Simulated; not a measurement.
# Magnetic state of NiPt from several starts

Does NiPt prefer parallel or opposed moments?

Main program and level: unnamed code; PBEsol; plane-wave spin-polarised DFT, collinear, PAW, self-consistent single point; PAW set soft_1.

## 1. The structure

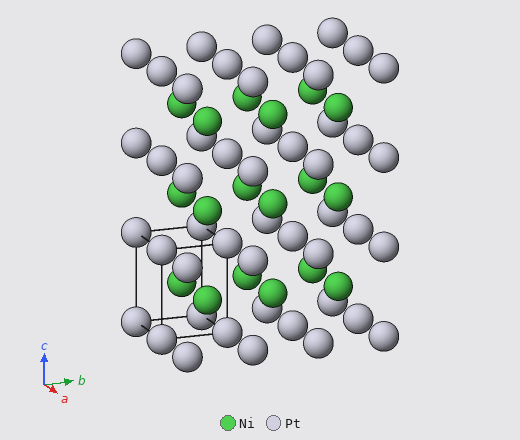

The starting structure, seen slightly off an axis (nickel green, platinum light grey). 2×3×3 cells are drawn. Some periodic images of atoms are drawn too.

Coordinates:

```cif
data_structure
_symmetry_space_group_name_H-M 'P4/mmm'
_symmetry_Int_Tables_number 123
_cell_length_a 2.7099
_cell_length_b 2.7099
_cell_length_c 3.5783
_cell_angle_alpha 90.000
_cell_angle_beta 90.000
_cell_angle_gamma 90.000
_cell_volume 26.28
loop_
_atom_site_label
_atom_site_type_symbol
_atom_site_symmetry_multiplicity
_atom_site_Wyckoff_symbol
_atom_site_fract_x
_atom_site_fract_y
_atom_site_fract_z
_atom_site_occupancy
Ni1 Ni 1 d 0.50000 0.50000 0.50000 1
Pt1 Pt 1 a 0.00000 0.00000 0.00000 1
```

## 2. Order 1, typed as ferro +

The first start has every moment pointing the same way.

input.yaml reads:

```yaml
crystal:
  lattice:
    - [2.7099397941, 0.0, 0.0]
    - [0.0, 2.7099397941, 0.0]
    - [0.0, 0.0, 3.57832]
  atoms:
    - { symbol: Ni, position: [0.5, 0.5, 0.5], spin: 1.0 }
    - { symbol: Pt, position: [0.0, 0.0, 0.0] }
magnetization:
  spin_polarized: true
kpoints:
  mp_grid: { grid: [14, 14, 12] }
hamiltonian:
  xc: pbesol
  pseudopotentials: { kind: paw, paw: { folder: soft_1 }, xc_functional: pbe }
scf:
  occupations: { method: fermi_dirac, width: 0.1 }
  lower_state_search: "off"
checkpoint:
  write: ground.run
  compress: false
  write_wavefunctions: false
  write_every: 100000
output:
  write_density: true
  write_potential: true
  elf: true
  volumetric_format: npy
```

Command:

```sh
$ dft run input.yaml --threads 4 --pin off --max-ram 8192MiB --backend cpu --events-out ev --progress --plain --runs-dir out
```

Numbers of over 12 decimals in the logs are rounded to 6 here.

What it wrote:

```text
Engine: dft, aarch64-unknown-linux-gnu
Pseudopotentials: kind: paw
Pseudopotential: Ni, paw, valence charge 18, recommended cutoff 420 eV (normal), soft_1/Ni.paw
Pseudopotential: Pt, paw, valence charge 18, recommended cutoff 420 eV (normal), soft_1/Pt.paw
Functional definition: PBEsol
  exchange = pbesol_x
  correlation = pbesol_c
Crystal: 2 atoms, lattice volume = 26.278 Å³
Basis set: ecut = 420 eV, 519 PW (Γ)
Bands: 23, of which v1, the nominal top of the filled ones, is band 18 counted from 1 (17 counted from 0)
Symmetry: 16 space group operations
Space group: P4/mmm (ITA 123), of the structure as read, at distance tolerance 3.0e-5 Å
Magnetic group: BNS 123.339 (UNI 999), of the structure as read, at distance tolerance 3.0e-5 Å
k-points: 252 of 2352
Non-local potential: Ni, projectors of the file, l = 0: 3, l = 1: 2, l = 2: 3, l = 3: 1
Non-local potential: Pt, projectors of the file, l = 0: 3, l = 1: 2, l = 2: 2, l = 3: 1
PAW form: soft (Blöchl's): semilocal exchange-correlation on the pseudo side does not see the compensation charge
PAW frozen core: Ni, regenerated for the run's functional, and the local potential with it (the file was generated under x = pbe(κ = 0.804, μ = 0.219515), c = pbe(β = 0.066725))
PAW frozen core: Pt, regenerated for the run's functional, and the local potential with it (the file was generated under x = pbe(κ = 0.804, μ = 0.219515), c = pbe(β = 0.066725))
PAW one-centre angular grid: Ni, 590 points (default); XC on 64 Gauss nodes
PAW one-centre angular grid: Pt, 590 points (default); XC on 64 Gauss nodes
Initial density: superposition of atomic densities (chi_scale 0.1, normalization cell)
Starting moments: Σ|m| = 1 μB on 1 of 2 sites
Initial wavefunctions: pseudopotential atomic-orbital guess
Functional: x = pbesol(κ = 0.804, μ = 0.123457), c = pbesol(β = 0.046)
SCF iter   1: F=—  HF=-18193.432095 eV  |F-HF|=—  |Δ(HF+E_count)|=         —  Δρ=2.04e-1 (↑8.59e-2 ↓2.04e-1)  dr2=2.47e1  dr2_m=1.27e0  M=0.294 μB ∫|m|=0.316 μB  β_m=0.30  ethr=3.10e-3  ⟨swp⟩=5.0  Hψ=43446  notcnv=0
preconditioner: auto → none  [metal: Δε(μ)=0.002 eV  Ē_g=10.614 eV  σ=0.100 eV  W_gap=0.00  n_scr=6 (ndim 8)  ℏωp=32.4 eV  f_vac=0.000  D(μ)=2.99/eV (n_scr^D=36)  sad-step TF]
SCF iter   2: F=—  HF=-18191.232966 eV  |F-HF|=—  |Δ(HF+E_count)|=    2.20e0  Δρ=8.03e-2 (↑7.61e-2 ↓8.03e-2)  dr2=3.04e0  dr2_m=1.39e-2  M=0.843 μB ∫|m|=0.865 μB  β_m=0.30  ethr=3.10e-3  ⟨swp⟩=3.0  Hψ=29136  notcnv=0  defer=49
SCF iter   3: F=—  HF=-18190.585817 eV  |F-HF|=—  |Δ(HF+E_count)|=   6.47e-1  Δρ=3.25e-2 (↑1.15e-2 ↓3.25e-2)  dr2=3.45e-1  dr2_m=6.89e-2  M=0.692 μB ∫|m|=0.725 μB  β_m=0.30  ethr=3.10e-3  ⟨swp⟩=2.4  Hψ=27439  notcnv=0  defer=48
SCF iter   4: F=—  HF=-18190.558503 eV  |F-HF|=—  |Δ(HF+E_count)|=   2.73e-2  Δρ=1.34e-2 (↑1.34e-2 ↓1.14e-2)  dr2=5.62e-2  dr2_m=6.20e-3  M=0.795 μB ∫|m|=0.832 μB  β_m=1.00  ethr=9.60e-4  ⟨swp⟩=2.0  Hψ=15013  notcnv=0  defer=51
SCF iter   5: F=—  HF=-18190.571814 eV  |F-HF|=—  |Δ(HF+E_count)|=   1.33e-2  Δρ=3.75e-3 (↑1.99e-3 ↓3.75e-3)  dr2=2.53e-3  dr2_m=8.67e-4  M=0.803 μB ∫|m|=0.858 μB  β_m=0.30  ethr=1.56e-4  ⟨swp⟩=2.8  Hψ=24684  notcnv=0  defer=61
SCF iter   6: F=—  HF=-18190.575097 eV  |F-HF|=—  |Δ(HF+E_count)|=   3.28e-3  Δρ=6.41e-3 (↑3.04e-3 ↓6.41e-3)  dr2=1.77e-2  dr2_m=1.55e-3  M=0.832 μB ∫|m|=0.889 μB  β_m=1.00  ethr=7.02e-6  ⟨swp⟩=2.1  Hψ=16303  notcnv=0  defer=61
SCF iter   7: F=—  HF=-18190.574156 eV  |F-HF|=—  |Δ(HF+E_count)|=   9.41e-4  Δρ=1.80e-3 (↑7.32e-4 ↓1.80e-3)  dr2=2.74e-4  dr2_m=3.70e-4  M=0.831 μB ∫|m|=0.892 μB  β_m=0.30  ethr=7.02e-6  ⟨swp⟩=2.2  Hψ=15701  notcnv=0  defer=61
SCF iter   8: F=—  HF=-18190.574769 eV  |F-HF|=—  |Δ(HF+E_count)|=   6.13e-4  Δρ=1.01e-3 (↑5.76e-4 ↓1.01e-3)  dr2=5.26e-5  dr2_m=1.44e-4  M=0.836 μB ∫|m|=0.898 μB  β_m=0.30  ethr=7.62e-7  ⟨swp⟩=1.2  Hψ=11809  notcnv=0  defer=61
SCF iter   9: F=—  HF=-18190.575136 eV  |F-HF|=—  |Δ(HF+E_count)|=   3.67e-4  Δρ=7.44e-4 (↑5.17e-4 ↓7.44e-4)  dr2=4.78e-5  dr2_m=8.46e-5  M=0.839 μB ∫|m|=0.902 μB  β_m=0.30  ethr=1.46e-7  ⟨swp⟩=2.0  Hψ=18085  notcnv=0  defer=61
Mixer restart at iter 9: flushing history
spin-set hold released at iteration 9 (site moments contracting): the magnetisation degrees of freedom join the quasi-Newton model from the next iteration; the mixer history was flushed
SCF iter  10: F=—  HF=-18190.575341 eV  |F-HF|=—  |Δ(HF+E_count)|=   2.05e-4  Δρ=9.09e-4 (↑6.40e-4 ↓9.09e-4)  dr2=2.14e-4  dr2_m=9.75e-5  M=0.845 μB ∫|m|=0.909 μB  β_m=0.46  ethr=1.33e-7  ⟨swp⟩=2.1  Hψ=17014  notcnv=0  defer=61
SCF iter  11: F=—  HF=-18190.575837 eV  |F-HF|=—  |Δ(HF+E_count)|=   4.97e-4  Δρ=3.10e-3 (↑1.48e-3 ↓3.10e-3)  dr2=4.79e-3  dr2_m=1.86e-4  M=0.839 μB ∫|m|=0.904 μB  β_m=0.04  ethr=1.33e-7  ⟨swp⟩=2.1  Hψ=21066  notcnv=0  defer=61  recentre
SCF iter  12: F=—  HF=-18190.575384 eV  |F-HF|=—  |Δ(HF+E_count)|=   4.53e-4  Δρ=5.48e-4 (↑5.37e-4 ↓5.48e-4)  dr2=1.44e-6  dr2_m=7.03e-5  M=0.845 μB ∫|m|=0.909 μB  β_m=0.05  ethr=1.33e-7  ⟨swp⟩=2.0  Hψ=21586  notcnv=0  defer=61
SCF iter  13: F=—  HF=-18190.575520 eV  |F-HF|=—  |Δ(HF+E_count)|=   1.35e-4  Δρ=5.41e-4 (↑5.41e-4 ↓5.12e-4)  dr2=7.36e-7  dr2_m=6.63e-5  M=0.852 μB ∫|m|=0.917 μB  β_m=0.09  ethr=3.99e-9  ⟨swp⟩=2.0  Hψ=21151  notcnv=0  defer=60
SCF iter  14: F=—  HF=-18190.575629 eV  |F-HF|=—  |Δ(HF+E_count)|=   1.09e-4  Δρ=3.11e-4 (↑3.11e-4 ↓3.10e-4)  dr2=2.15e-6  dr2_m=2.19e-5  M=0.868 μB ∫|m|=0.935 μB  β_m=0.49  ethr=2.04e-9  ⟨swp⟩=3.0  Hψ=24059  notcnv=0  defer=60
SCF iter  15: F=—  HF=-18190.575672 eV  |F-HF|=—  |Δ(HF+E_count)|=   4.32e-5  Δρ=5.09e-4 (↑9.71e-5 ↓5.09e-4)  dr2=5.03e-5  dr2_m=1.94e-5  M=0.888 μB ∫|m|=0.957 μB  β_m=0.74  ethr=2.04e-9  ⟨swp⟩=3.0  Hψ=24098  notcnv=0  defer=60
SCF iter  16: F=—  HF=-18190.575681 eV  |F-HF|=—  |Δ(HF+E_count)|=   8.96e-6  Δρ=1.41e-4 (↑1.07e-4 ↓1.41e-4)  dr2=8.94e-6  dr2_m=8.44e-7  M=0.887 μB ∫|m|=0.957 μB  β_m=0.62  ethr=2.04e-9  ⟨swp⟩=2.2  Hψ=21458  notcnv=0  defer=59
SCF iter  17: F=—  HF=-18190.575679 eV  |F-HF|=—  |Δ(HF+E_count)|=   2.18e-6  Δρ=5.37e-5 (↑5.37e-5 ↓2.83e-5)  dr2=5.42e-7  dr2_m=2.06e-7  M=0.887 μB ∫|m|=0.956 μB  β_m=0.56  ethr=2.04e-9  ⟨swp⟩=2.1  Hψ=21160  notcnv=0  defer=59
SCF iter  18: F=—  HF=-18190.575679 eV  |F-HF|=—  |Δ(HF+E_count)|=   1.92e-8  Δρ=1.82e-5 (↑1.41e-5 ↓1.82e-5)  dr2=1.79e-7  dr2_m=8.88e-9  M=0.887 μB ∫|m|=0.957 μB  β_m=0.78  ethr=1.50e-9  ⟨swp⟩=2.1  Hψ=16491  notcnv=0  defer=59
SCF iter  19: F=-18190.575679 eV  HF=-18190.575679 eV  |F-HF|=5.38e-10  |Δ(HF+E_count)|=  6.62e-10  Δρ=3.50e-6 (↑2.10e-6 ↓3.50e-6)  dr2=1.81e-9  dr2_m=1.01e-9  M=0.888 μB ∫|m|=0.957 μB  ethr=2.78e-10  ⟨swp⟩=2.7  Hψ=23748  notcnv=0
SCF 1 converged in 19 iterations: F = -18190.575679 eV  dr2 = 1.81e-9
  greatest PAW one-centre occupation: 1.001 electrons in one spin orbital (limit 2), on the Ni atom at site 0 (counted from 0), in its partial waves of l = 1
SCF converged after 19 iterations
Magnetization: 0.8877 μB (18.4439 up, 17.5561 down)
Absolute magnetization: 0.9576 μB (∫|ρ↑−ρ↓|, with the PAW one-centre terms)
Spin contamination: 0.0096 ħ² per cell (⟨S²⟩ above its minimum at these occupations)
Per-site moments (μB) at R_I (Å): [(0.638591, 1.081425), (0.277386, 1.081425)]
Free energy (F): -18190.575679 eV
Harris-Foulkes:  -18190.575679 eV  (|F-HF|=5.38e-10)
Internal energy: -18190.470268 eV  (E = F + TS)
E sigma→0 (E₀):  -18190.522973 eV
Entropy (-TS):   -0.105412 eV (-52.706 meV/atom)
Fermi energy:    20.602431 eV
--- Per-component energies (eV) ---
  E_band       = -415.837103
  E_kinetic    = 935.006628
  E_local      = -4284.569622  (includes V_loc(G=0)·N_el)
  E_nonlocal   = 93.008991
  E_hartree    = 2087.109056
  E_xc         = -342.879571
  E_vxc        = -415.871738  (∫ρ·V_xc dr)
  E_paw        = -10968.309253  (= ΣΔE_a)
  E_vpaw       = -917.629113  (= ΣTr[D̂ρ^β])
  E_aug_tail   = 0.001990  (compensation charges beyond the density's cutoff)
  E_ewald      = -5710.322807
  E_core_change = 0.484320  (= ΣΔE_core)
  E_smearing   = -0.105412  (= −TS)
  E_closure    = -0.000000  (closes the sum)
  Σ components = -18190.575679   (vs F -18190.575679, Δ=0.00e0)
--- Band table (eV; the first three rows and the last of 504) ---
  k-point 0 ↑: bands = [... 14 lower, 18.9580, 19.5393, 20.4180, 20.5546, 20.5546, 23.5476, 31.3858, 32.2133, ... 1 higher]
  k-point 1 ↑: bands = [... 14 lower, 18.9784, 19.5031, 20.3944, 20.4670, 20.4670, 23.0763, 31.9701, 32.4109, ... 1 higher]
  k-point 2 ↑: bands = [... 14 lower, 19.0378, 19.3990, 20.2248, 20.2248, 20.3261, 21.9775, 32.9817, 32.9817, ... 1 higher]
  k-point 251 ↓: bands = [... 14 lower, 19.4013, 19.7235, 20.5564, 21.5821, 27.8919, 27.9297, 27.9297, 29.3231, ... 1 higher]
```

Run time: 7.2 s. Hardware: 4 threads of Arm Neoverse V2, shared host; peak memory 0.48 GiB.

Reading the cycles: dr2 is the Hartree energy of the density residual (eV), the measure of convergence; HF is the Harris–Foulkes estimate of the energy, which meets the free energy F at convergence.

Site moment by atom:

| atom | site moment (μB) |
| --- | --- |
| Ni1 | 0.639 |
| Pt2 | 0.277 |

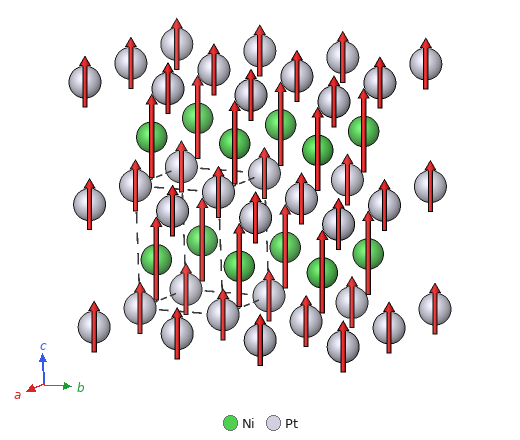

Site moment as arrows, the longest 0.639 μB. Up and down stand for the sign. Arrows give size and sign along the axis of quantisation, drawn up and down the page. Each arrow also spans its atom, so small moments look longer than they are. 2×3×2 cells are drawn. Some periodic images of atoms are drawn too.

The run ends ferromagnetic, with moments up to 0.639 μB.

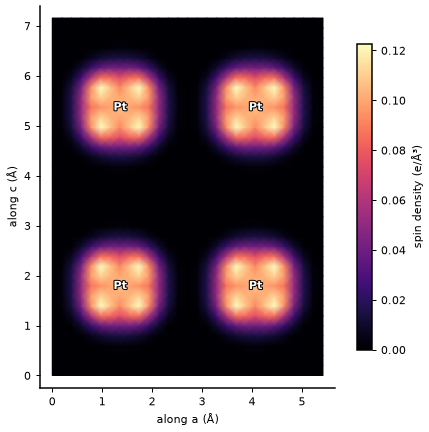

Spin density in the ac plane at fractional y = 0.000, with atoms of Pt within 0.2 Å of it. The map starts off the cell's origin, so that atoms lie inside it.

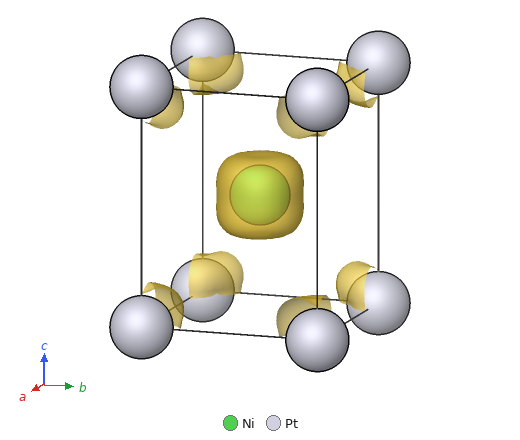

Surface of spin density = 0.086 e/Å³, which holds about 70 % of the integral of its size.

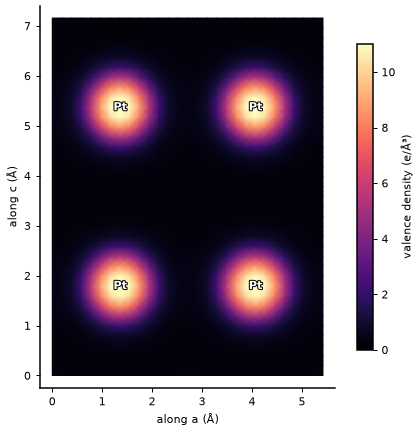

Valence density in the ac plane at fractional y = 0.000, with atoms of Pt within 0.2 Å of it. It is the smooth field of the valence electrons, not physical close to the nuclei. The map starts off the cell's origin, so that atoms lie inside it.

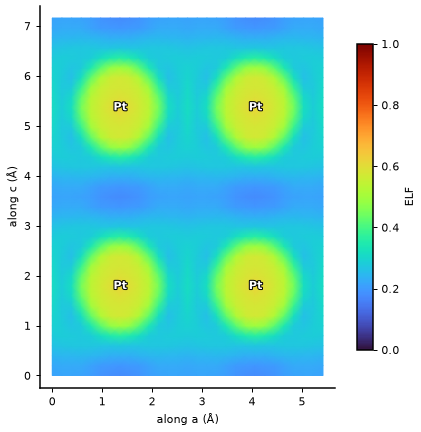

ELF in the ac plane at fractional y = 0.000, with atoms of Pt within 0.2 Å of it. It is the smooth field of the valence electrons, not physical close to the nuclei. The map starts off the cell's origin, so that atoms lie inside it.

## 3. Order 2, typed as antiferro q=(1/2,1/2,1/2) +−

Wavevectors q are in fractions of the reciprocal vectors of the first cell as typed.

Now an order with opposed moments, at the same cutoff and smearing.

This order needs a doubled cell of 4 atoms.

input.yaml, the sections that differ from step 2:

```yaml
crystal:
  lattice:
    - [5.4198795882, 0.0, 0.0]
    - [2.7099397941, 2.7099397941, 0.0]
    - [2.7099397941, 0.0, 3.57832]
  atoms:
    - { symbol: Ni, position: [0.75, 0.5, 0.5], spin: 1.0 }
    - { symbol: Ni, position: [0.25, 0.5, 0.5], spin: -1.0 }
    - { symbol: Pt, position: [0.0, 0.0, 0.0] }
    - { symbol: Pt, position: [0.5, 0.0, 0.0] }
kpoints:
  mp_grid: { grid: [14, 14, 14] }
# magnetization, hamiltonian, scf, checkpoint: as in step 2
# output: removed
```

What it wrote:

```text
[...]
Crystal: 4 atoms, lattice volume = 52.557 Å³
Basis set: ecut = 420 eV, 1039 PW (Γ)
Bands: 45, of which v1, the nominal top of the filled ones, is band 36 counted from 1 (35 counted from 0)
Symmetry: 16 space group operations
[...]
k-points: 244 of 2744
[...]
Starting moments: Σ|m| = 2 μB on 2 of 4 sites
Starting magnetic order: antiferromagnet; a translation exchanges its spin sublattices: spin-degenerate at every k-point
[...]
SCF iter   1: F=—  HF=-36386.864282 eV  |F-HF|=—  |Δ(HF+E_count)|=         —  Δρ=1.58e-1 (↑1.58e-1 ↓1.58e-1)  dr2=4.96e1  dr2_m=2.63e0  M=0.000 μB ∫|m|=0.354 μB  β_m=0.30  ethr=3.10e-3  ⟨swp⟩=5.2  Hψ=35511  notcnv=0  defer=109
[...]
spin=Collinear: Kerker preconditioning applied to the charge; magnetization (m = ρ↑ − ρ↓) channel mixes plain (no charge-response kernel on spin).
SCF iter   2: F=—  HF=-36382.435120 eV  |F-HF|=—  |Δ(HF+E_count)|=    4.43e0  Δρ=7.70e-2 (↑7.70e-2 ↓7.70e-2)  dr2=5.75e0  dr2_m=7.56e-2  M=0.000 μB ∫|m|=1.176 μB  β_m=0.30  ethr=3.10e-3  ⟨swp⟩=3.0  Hψ=24800  notcnv=0  defer=437
[...]
SCF iter  22: F=-36381.129417 eV  HF=-36381.129417 eV  |F-HF|=1.31e-10  |Δ(HF+E_count)|=  5.97e-10  Δρ=2.93e-7 (↑2.93e-7 ↓2.93e-7)  dr2=1.61e-10  dr2_m=2.04e-13  M=0.000 μB ∫|m|=0.000 μB  ethr=7.58e-12  ⟨swp⟩=1.0  Hψ=25369  notcnv=0
WARN: the starting moments were not kept: the SCF closed with an absolute magnetisation of 4.1e-6 μB, where they sum to 2 μB in size (2 sites). That is at most 0.1 of that sum. Measured as dr2_m measures the in/out step, that magnetisation stands 2.0e-11 eV from none, at or under the dr2_threshold of 1.0e-7 eV: it is no larger than a step whose dr2_m would equal this threshold. The system may hold no moment; this SCF [...]
SCF 1 converged in 22 iterations: F = -36381.129417 eV  dr2 = 1.61e-10
[...]
SCF converged after 22 iterations
Magnetization: 0.0000 μB (36.0000 up, 36.0000 down)
Absolute magnetization: 0.0000 μB (∫|ρ↑−ρ↓|, with the PAW one-centre terms)
[...]
Per-site moments (μB) at R_I (Å): [(-1.9490289384545336e-6, 1.081425), (1.9490289384545336e-6, 1.081425), (-1.0916939296393425e-17, 1.081425), (1.0916939296393416e-17, 1.081425)]
Free energy (F): -36381.129417 eV
[...]
Internal energy: -36380.875701 eV  (E = F + TS)
E sigma→0 (E₀):  -36381.002559 eV
Entropy (-TS):   -0.253716 eV (-63.429 meV/atom)
Fermi energy:    20.572708 eV
[...]
```

Elapsed: 16 s, on 4 threads; peak memory 0.84 GiB; 61 s of CPU time.

The site moment vanishes on all atoms.

The run ends non-magnetic by the rule used here (no moment over 0.15 μB; the largest is 0.000), 5.49 meV an atom above the first run in free energy.

[end of part 1 of 2]

[Logs and program files are shortened in this print: banners, set-up blocks, solver, clock and traceback lines can be left out without a mark of their own.]

[Logs are printed without paths, hosts, clocks, repeated set-up lines and the standing remarks that a program may print on its own settings, such as how far it seeks lower states.]

[Hosts, paths, dates, database ids (printed as entryN), source tags and the programs' standing remarks are cut or masked in the printed files.]

[Where a cell is said to come from a database of computed structures, the database is the Materials Project.]
